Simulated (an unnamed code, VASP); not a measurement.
## Au (Gold) in two plane-wave programs

Wanted: the spread between two codes on one cell, functional and k mesh.

Program: the unnamed code. Level of theory: plane waves, with VASP 6.6.1 beside it; relaxation of cell and atoms at r2SCAN. Results are calculated unless marked as measured.

The database entry behind the starting cell differs from later determinations by our own check (about 0.15 % short), so it need not match the best structure at ambient conditions.

## 1. The starting structure

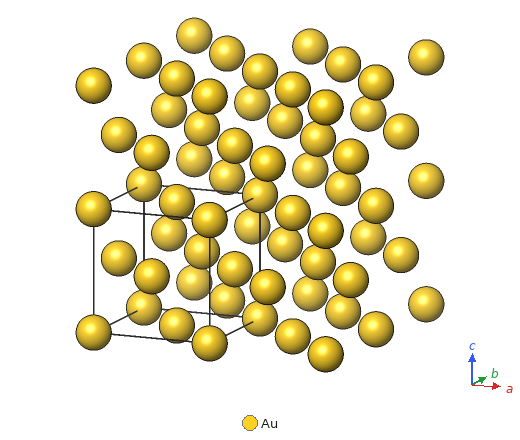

Start, viewed slightly off an axis; gold yellow. 2×2×2 cells are drawn. This picture shows the conventional cell, with its axes. Some periodic images of atoms are drawn too.

## 2. The unnamed code: relaxation of cell and atoms, r2SCAN

The unnamed code runs on its default PAW (the set named soft_2) files.

The relaxed volume is the usual yardstick between codes: its relative difference is about their pressure difference at one cell divided by the bulk modulus.

input.yaml reads:

```yaml
crystal:
  lattice:
    - [0.0, 2.0633697146, 2.0633697146]
    - [2.0633697146, 0.0, 2.0633697146]
    - [2.0633697146, 2.0633697146, 0.0]
  atoms:
    - { symbol: Au, position: [0.0, 0.0, 0.0] }
hamiltonian:
  xc: r2scan
  pseudopotentials: { kind: paw }
kpoints:
  mp_grid: { grid: [20, 20, 20] }
scf:
  occupations: { method: methfessel_paxton, width: 0.15 }
relax:
  f_tol: 0.01
  max_steps: 60
  cell: { stress_tol: 0.05 }
output:
  forces: true
  stress: true
```

Command:

```console
dft run input.yaml --threads 4 --pin off --max-ram 9216MiB --backend cpu --events-out ev --progress --plain --runs-dir out
```

Numbers of over 12 decimals in the logs are rounded to 6 here.

The program printed:

```text
Engine: dft, x86_64-unknown-linux-gnu
Pseudopotentials: kind: paw
Pseudopotential: Au, paw, valence charge 19, recommended cutoff 500 eV (meta_gga), Au.paw
Functional definition: r2SCAN
  parameter k0 = 0.174
  parameter k1 = 0.065
  parameter a1 = 4.9479
  exchange = r2scan_x(k0 = k0, k1 = k1, a1 = a1)
  correlation = r2scan_c
Crystal: 1 atoms, lattice volume = 17.570 Å³
Basis set: ecut = 500 eV, 459 PW (Γ), exchange–correlation on 96×96×96 points (64 copies of the dense FFT grid, shifted against one another)
Bands: 14, of which v1, the nominal top of the filled ones, is band 10 counted from 1 (9 counted from 0)
Symmetry: 48 space group operations
Space group: Fm-3m (ITA 225), of the structure as read, at distance tolerance 2.6e-5 Å
k-points: 256 of 8000
Non-local potential: Au, projectors of the file, l = 0: 3, l = 1: 2, l = 2: 2, l = 3: 1
PAW form: soft (Blöchl's): semilocal exchange-correlation on the pseudo side does not see the compensation charge
PAW frozen core: Au, regenerated for the run's functional (the file was generated under x = pbe(κ = 0.804, μ = 0.219515), c = pbe(β = 0.066725))
PAW one-centre angular grid: Au, 590 points (default); XC on 160 Gauss nodes
Initial density: superposition of atomic densities (neutral atoms: chi_scale 0, normalization atom), corrected by the library's trained network
Initial wavefunctions: pseudopotential atomic-orbital guess
Functional: x = r2scan, c = r2scan; τ floored in thin density (d = 2e-4 eV/Å³)
SCF iter   1: F=—  HF=-13163.517346 eV  |F-HF|=—  |Δ(HF+E_count)|=         —  Δρ=1.49e-2  dr2=4.01e-2  dr2_τ=2.96e-3  ethr=1.77e-3  ⟨swp⟩=4.6  Hψ=18280  notcnv=0
preconditioner: auto → none  [metal: Δε(μ)=0.044 eV  Ē_g=16.589 eV  σ=0.150 eV  W_gap=0.24  n_scr=8 (ndim 8)  ℏωp=29.4 eV  f_vac=0.000  D(μ)=0.22/eV (n_scr^D=0)  sad-step TF]
SCF iter   2: F=—  HF=-13163.508566 eV  |F-HF|=—  |Δ(HF+E_count)|=   8.78e-3  S|Δr|=    0.00e0  Δρ=5.93e-3  dr2=5.87e-3  dr2_τ=1.08e-3  ethr=2.11e-4  ⟨swp⟩=1.0  Hψ=5632  notcnv=0
SCF iter   3: F=—  HF=-13163.508995 eV  |F-HF|=—  |Δ(HF+E_count)|=   4.29e-4  S|Δr|=    0.00e0  Δρ=1.48e-3  dr2=2.82e-4  dr2_τ=1.82e-5  ethr=3.09e-5  ⟨swp⟩=2.2  Hψ=4631  notcnv=0
SCF iter   4: F=—  HF=-13163.509137 eV  |F-HF|=—  |Δ(HF+E_count)|=   1.42e-4  S|Δr|=    0.00e0  Δρ=4.49e-4  dr2=3.42e-5  dr2_τ=2.13e-6  ethr=1.48e-6  ⟨swp⟩=2.0  Hψ=5935  notcnv=0
SCF iter   5: F=—  HF=-13163.509134 eV  |F-HF|=—  |Δ(HF+E_count)|=   3.12e-6  S|Δr|=    0.00e0  Δρ=4.70e-5  dr2=3.38e-7  dr2_τ=1.00e-8  ethr=1.80e-7  ⟨swp⟩=2.1  Hψ=4759  notcnv=0
SCF iter   6: F=-13163.509134 eV  HF=-13163.509134 eV  |F-HF|=5.56e-9  |Δ(HF+E_count)|=   4.15e-9  S|Δr|=    0.00e0  Δρ=8.29e-6  dr2=1.06e-8  dr2_τ=3.06e-10  ethr=5.26e-10  ⟨swp⟩=4.1  Hψ=10820  notcnv=0
SCF 1 converged in 6 iterations: F = -13163.509134 eV  dr2 = 1.06e-8
  greatest PAW one-centre occupation: 1.003 electrons in one spin orbital (limit 2), on the Au atom at site 0 (counted from 0), in its partial waves of l = 0
relax step   1: F+E_penalty+E_count = -13163.50913419 eV  Δ(F+E_penalty+E_count) = +0.000e0 eV  max|allowed force component| = 0.000e0 eV/Å  Δτ_max = 0.0000 Å  P = -0.233 GPa  Ω = 17.570 Å³  (6 SCF iters, dr2 threshold 1.00e-7 eV, accepted)
[...]
relax step   2: F+E_penalty+E_count = -13163.50912298 eV  Δ(F+E_penalty+E_count) = +1.121e-5 eV  max|allowed force component| = 0.000e0 eV/Å  Δτ_max = 0.0000 Å  P = +0.443 GPa  Ω = 17.493 Å³  energy of the carried Pulay correction = +3.811e-5 eV  (6 SCF iters, dr2 threshold 1.00e-7 eV, rejected (line search))
[...]
relax step   3: F+E_penalty+E_count = -13163.50916656 eV  Δ(F+E_penalty+E_count) = -3.237e-5 eV  max|allowed force component| = 0.000e0 eV/Å  Δτ_max = 0.0000 Å  P = -0.001 GPa  Ω = 17.543 Å³  energy of the carried Pulay correction = +1.315e-5 eV  (9 SCF iters, accepted)
[...]
relax step   4: F+E_penalty+E_count = -13163.50915192 eV  Δ(F+E_penalty+E_count) = +1.465e-5 eV  max|allowed force component| = 0.000e0 eV/Å  Δτ_max = 0.0000 Å  P = -0.002 GPa  Ω = 17.543 Å³  stress off target by 1.95e-3 GPa  SCF on the basis re-selected at this cell (its energy is not comparable with the rows above)  (3 SCF iters)
basis re-selected at this cell: Δ(F+E_penalty+E_count) = +1.465e-5 eV, ΔP = -0.001 GPa vs the last step (what re-selecting the basis moved, of the pressure what is left beyond the Pulay correction that the steps carried, after the strain that the cell walked since its last selection, with what the two solves' SCF thresholds leave and, on support functions, any second-order correction that the steps lacked; it is no measure of the basis error at this ecutwfc). This SCF's stress stands 1.95e-3 GPa from its target on what of the cell is left free (relax.cell.stress_tol is 5.00e-2 GPa) and its largest allowed force component is 0.00e0 eV/Å (relax.f_tol is 1.00e-2 eV/Å): [rest of the remark cut]
SCF converged after 3 iterations
Stability not checked: this state was not tested for a lower state beside it, because cold or Methfessel-Paxton smearing, or corrected tetrahedra, fill the levels in a way that the test cannot read (fill_not_monotonic; see scf.lower_state_search)
Free energy (F): -13163.509152 eV
Harris-Foulkes:  -13163.509152 eV  (|F-HF|=7.28e-12)
Internal energy: -13163.509209 eV  (E = F + TS)
E sigma→0 (E₀):  -13163.509166 eV
Entropy (-TS):   0.000057 eV (0.057 meV/atom)
Fermi energy:    19.673164 eV
--- Per-component energies (eV) ---
  E_band       = -238.753699
  E_kinetic    = 605.264551
  E_local      = -1753.458469  (includes V_loc(G=0)·N_el)
  E_nonlocal   = 75.997205
  E_hartree    = 747.232811
  E_xc         = -217.947859
  E_vxc        = -306.526012  (∫ρ·V_xc dr)
  E_paw        = -9731.303669  (= ΣΔE_a)
  E_vpaw       = -375.413463  (= ΣTr[D̂ρ^β])
  E_aug_tail   = 0.000763  (compensation charges beyond the density's cutoff)
  E_vtau       = 20.916205  (kinetic-family band-sum trace: ∫τ·v_τ [+ j·A + Jᵃ·Aᵃ] dr)
  E_ewald      = -2889.118218
  E_core_change = -0.176324  (= ΣΔE_core)
  E_smearing   = 0.000057  (= −TS)
  E_closure    = 0.000000  (closes the sum)
  Σ components = -13163.509152   (vs F -13163.509152, Δ=0.00e0)
--- Forces (eV/Å), atoms counted from 1 ---
  atom   1  Au    -0.00000000    -0.00000000     0.00000000
  max |Σ_I F_I| component: 2.79e-31 eV/Å
--- Stress (GPa, compression-positive) ---
       -0.001947      -0.000000      -0.000000
       -0.000000      -0.001947      -0.000000
       -0.000000      -0.000000      -0.001947
  P = ⅓ Tr σ = -0.0019 GPa (-0.019 kbar)
--- Relaxed structure (3 steps of the walk, 2 accepted, 1 SCFs on fresh bases) ---
  F+E_penalty+E_count = -13163.50915192 eV   max|allowed force component| = 0.000e0 eV/Å   (the final SCF, on the basis selected at the relaxed cell)
  cell:  # Å, volume = 17.5432 Å³
    - [0, 2.062339, 2.062339]
    - [2.062339, 0, 2.062339]
    - [2.062339, 2.062339, 0]
  atoms:
    - { symbol: Au, position: [0.0, 0.0, 0.0] }
```

Elapsed: 6.2 s, on 4 threads of Intel Xeon at 2.60GHz (Ice Lake), shared host; peak memory 0.5 GiB.

## 3. VASP: relaxation of cell and atoms, r2SCAN

The same cell, functional, mesh and smearing now go to VASP, with its own data sets and cutoff.

Lines of VASP's logs that name or quote its potential files are left out.

INCAR reads:

```
SYSTEM = Au
PREC = Accurate
ENCUT = 520
EDIFF = 1E-07
NELM = 100
ISMEAR = 1
SIGMA = 0.15
LREAL = .FALSE.
ALGO = Normal
METAGGA = R2SCAN
LASPH = .TRUE.
NBANDS = 11
LORBIT = 11
LWAVE = .FALSE.
LCHARG = .FALSE.
KPAR = 4
IBRION = 2
NSW = 50
ISIF = 3
EDIFFG = -0.005
```

POSCAR reads:

```
Au
1.0
    0.0000000000      2.0633697146      2.0633697146
    2.0633697146      0.0000000000      2.0633697146
    2.0633697146      2.0633697146      0.0000000000
Au
1
Direct
    0.0000000000      0.0000000000      0.0000000000
```

KPOINTS reads:

```
Automatic mesh
0
Gamma
20 20 20
0 0 0
```

The projector-augmented-wave data sets are Au (PBE family, release 64).

Command:

```console
mpirun -np 4 vasp_std
```

The program printed:

```text
[banner, memory and clock lines left out]
running    4 mpi-ranks, on    1 nodes
 distrk:  each k-point on    1 cores,    4 groups
 distr:  one band on    1 cores,    1 groups

 POSCAR found type information on POSCAR Au
 POSCAR found :  1 types and       1 ions
|                                                                             |
|               ----> ADVICE to this user running VASP <----                  |
|                                                                             |
|     You enforced a specific xc type in the INCAR file but a different       |
|     [... a line on the potential file left out ...]
|     I HOPE YOU KNOW WHAT YOU ARE DOING!                                     |
|                                                                             |

 LDA part: xc-table for (None), standard interpolation
 POSCAR, INCAR and KPOINTS ok, starting setup
 FFT: planning ... GRIDC
 FFT: planning ... GRID_SOFT
 FFT: planning ... GRID
 WAVECAR not read
 entering main loop
       N       E                     dE             d eps       ncg     rms          rms(c)
DAV:   1    -0.628474594851E+00   -0.62847E+00   -0.57442E+03  5768   0.913E+02
DAV:   2    -0.539068327975E+02   -0.53278E+02   -0.50154E+02  6289   0.197E+02
DAV:   3    -0.545895378080E+02   -0.68271E+00   -0.68195E+00  6536   0.221E+01
DAV:   4    -0.545923684578E+02   -0.28306E-02   -0.28305E-02  6349   0.162E+00
DAV:   5    -0.545923954967E+02   -0.27039E-04   -0.27039E-04  6502   0.153E-01    0.887E+00
DAV:   6    -0.506031861773E+02    0.39892E+01   -0.37810E+00  5836   0.174E+01    0.645E+00
DAV:   7    -0.505971798685E+02    0.60063E-02   -0.59000E-02  6232   0.194E+00    0.381E+00
DAV:   8    -0.505971767530E+02    0.31155E-05   -0.12607E-02  6070   0.899E-01    0.211E-01
DAV:   9    -0.505964437240E+02    0.73303E-03   -0.30199E-03  6283   0.492E-01    0.531E-02
DAV:  10    -0.505965567113E+02   -0.11299E-03   -0.46990E-04  6172   0.211E-01    0.486E-02
DAV:  11    -0.505965109642E+02    0.45747E-04   -0.17404E-04  6115   0.114E-01    0.530E-03
DAV:  12    -0.505965117483E+02   -0.78409E-06   -0.11353E-06  6414   0.110E-02    0.226E-03
DAV:  13    -0.505965116903E+02    0.58011E-07   -0.35866E-07  6166   0.579E-03
   1 F= -.50596512E+02 E0= -.50596532E+02  d E =-.505965E+02
 curvature:   0.00 expect dE= 0.000E+00 dE for cont linesearch  0.000E+00
 trial: gam= 0.00000 g(F)=  0.000E+00 g(S)=  0.171E-05 ort = 0.000E+00 (trialstep = 0.100E+01)
 search vector abs. value=  0.171E-05
 reached required accuracy - stopping structural energy minimisation
```

Hardware: 4 MPI ranks of Intel Xeon 6975P-C (Granite Rapids), shared host.

From OUTCAR (step 3):

```text
ion  position               nearest neighbor table
   1  0.000  0.000  0.000-

  LATTYP: Found a face centered cubic cell.
 ALAT       =     4.1267394292

 Subroutine GETGRP returns: Found 48 space group operations
 (whereof 48 operations were pure point group operations)

The static configuration has the point symmetry O_h .

 Found    256 irreducible k-points:

   k-points           NKPTS =    256   k-points in BZ     NKDIM =    256   number of bands    NBANDS=     11

   dimension x,y,z NGX =    24 NGY =   24 NGZ =   24
   dimension x,y,z NGXF=    48 NGYF=   48 NGZF=   48

   ENCUT  =  520.0 eV  38.22 Ry    6.18 a.u.   5.43  5.43  5.43*2*pi/ulx,y,z

   NELECT =      11.0000    total number of electrons

 k-points in reciprocal lattice and weights: Automatic mesh
   0.00000000  0.00000000  0.00000000       0.000
   0.05000000  0.00000000  0.00000000       0.001
   0.10000000  0.00000000  0.00000000       0.001
   0.15000000  0.00000000  0.00000000       0.001
   0.20000000  0.00000000  0.00000000       0.001
   0.25000000  0.00000000  0.00000000       0.001
   0.30000000  0.00000000  0.00000000       0.001
   0.35000000  0.00000000  0.00000000       0.001
   0.40000000  0.00000000  0.00000000       0.001
[...]
-0.30000000  0.50000000  0.20000000       0.002
  -0.25000000  0.50000000  0.25000000       0.001

 average (electrostatic) potential at core
       1 -69.9861

 E-fermi :   8.7963

 k-point     1 :       0.0000    0.0000    0.0000
  band No.  band energies     occupation
    ...
      2       4.0449      2.00000
      3       4.0449      2.00000
      4       4.0449      2.00000
      5       5.4966      2.00000
      6       5.4966      2.00000
      7      24.1831      0.00000
      8      28.0891      0.00000
      9      28.0892      0.00000
     10      28.0892      0.00000
     11      33.2624      0.00000

 k-point     2 :       0.0500    0.0000    0.0000
  band No.  band energies     occupation
    ...
      2       4.0175      2.00000
      3       4.0749      2.00000
      4       4.0749      2.00000
      5       5.4833      2.00000
      6       5.4833      2.00000
      7      24.2809      0.00000
      8      27.4837      0.00000
      9      28.1860      0.00000
     10      28.1861      0.00000
     11      33.7538      0.00000

 k-point     3 :       0.1000    0.0000    0.0000
  band No.  band energies     occupation
    ...
      2       3.9463      2.00000
      3       4.1556      2.00000
      4       4.1556      2.00000
      5       5.4541      2.00000
      6       5.4541      2.00000
      7      24.5045      0.00000
      8      26.1649      0.00000
      9      28.4607      0.00000
     10      28.4607      0.00000
     11      33.5951      0.00000

  Total        0.0034341      0.0034341      0.0034341      0.0000000      0.0000000      0.0000000
  in kB        0.3131557      0.3131557      0.3131557      0.0000000      0.0000000      0.0000000
  external PRESSURE =       0.3131557 kB  Pullay stress =       0.0000000 kB

  energy-cutoff  :      520.00
  volume of cell :       17.57
      direct lattice vectors                 reciprocal lattice vectors
     0.000000000  2.063369715  2.063369715    -0.242322060  0.242322060  0.242322060
     2.063369715  0.000000000  2.063369715     0.242322060 -0.242322060  0.242322060
     2.063369715  2.063369715  0.000000000     0.242322060  0.242322060 -0.242322060

 POSITION                                       TOTAL-FORCE (eV/Angst)
 -----------------------------------------------------------------------------------
      0.00000      0.00000      0.00000         0.000000      0.000000      0.000000
 -----------------------------------------------------------------------------------
    total drift:                               -0.000000      0.000000      0.000000

  FREE ENERGIE OF THE ION-ELECTRON SYSTEM (eV)
  ---------------------------------------------------
  free  energy   TOTEN  =       -50.5965116903 eV

  energy  without entropy=      -50.5965725221  energy(sigma->0) =      -50.59653197

 reached required accuracy - stopping structural energy minimisation

 total charge
# of ion       s       p       d       tot
------------------------------------------
    1        0.535   0.327   8.791   9.653

[... 3 further parts left out ...]
```

CONTCAR:

```
Au
   1.00000000000000
     0.0000000000000000    2.0633697145999998    2.0633697145999998
     2.0633697145999998    0.0000000000000000    2.0633697145999998
     2.0633697145999998    2.0633697145999998    0.0000000000000000
  Au
     1
Direct
     0.0000000000000000    0.0000000000000000    0.0000000000000000
```

## 4. Differences

Known differences besides the PAW data sets themselves: VASP keeps PBE cores, the unnamed code makes them for the functional; both relaxations stop at a tolerance, which leaves soft axes loose, and VASP keeps its plane-wave basis; the data sets hold 19 valence electrons in the unnamed code (default PAW (the set named soft_2) files) and 11 in VASP; the cutoff is 500 eV in the unnamed code and 520 eV in VASP; the unnamed code adds a Pulay correction to the stress that steers its cell, VASP none. Total energies have different zeros and are not compared.

The two programs side by side:

```csv
quantity,unnamed code,VASP,difference
volume (Å³),17.54,17.57,-0.15 %
"edge a after relaxation, in the typed setting (Å)",2.917,2.918,-0.05 %
```

The walks stopped with 0.00 GPa left in the unnamed code and 0.03 GPa in VASP; each walk ends within a tolerance, so the volume difference is uncertain by about these residues over the bulk modulus, most in soft cells.

## 5. Outcome

- difference in volume (relaxation of cell and atoms, r2SCAN): -0.15 %

In words: The difference in volume is -0.15 % (relaxation of cell and atoms, r2SCAN), within the 1.2 % picked in this series as the mark of a large difference, as far as the stopping tolerances let one tell. How closely two codes agree says nothing of how well the functional describes the real material.

[Lines on the potential files, build, host, timing and source positions are cut from VASP's logs without a mark.]

[Logs are printed without paths, hosts, clocks, repeated set-up lines and the standing remarks that a program may print on its own settings, such as how far it seeks lower states.]

[Hosts, paths, dates, database ids (printed as entryN), source tags and the programs' standing remarks are cut or masked in the printed files.]
